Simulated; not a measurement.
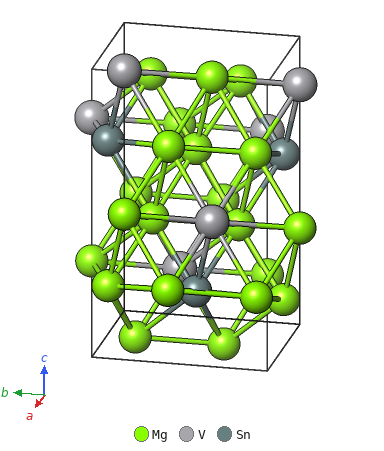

View from a general direction, drawn as a ball-and-stick model. The conventional unit cell is outlined; an atom on or near a face, edge or corner is repeated at each equivalent position. Cell: a = 5.026 Å, b = 6.367 Å, c = 10.797 Å, α = 90.00°, β = 90.00°, γ = 90.00°.

Notes on the structure:

The stoichiometry is Mg6VSn. The space group is Amm2 (No. 38); the lattice is base-centred orthorhombic. The cell has 16 atoms, namely 12 Mg, 2 V, 2 Sn. V bonds to ten Mg and two Sn in an anticuboctahedral arrangement (about 3.1 to 3.2 Å to Mg, 3.0 Å to Sn). Sn is linked to ten Mg and two V in an anticuboctahedral arrangement (about 3.0 to 3.2 Å to Mg, 3.0 Å to V). Coordination numbers (contacts within bonding distance): Mg 12. The bonds build a three-dimensional framework.

It goes back to a structure listed in the Materials Project. Earlier steps of the study may have refined or changed the cell and positions. It was set up as input for a calculation with the program.

Time and hardware: the r2SCAN single point behind this (8 atoms in its input) was stopped at its time limit after 5.4 min of wall time on one thread of Intel Xeon Platinum 8488C (Sapphire Rapids), with a peak memory of 2 GiB. The host was shared with other jobs. The program was a development build.
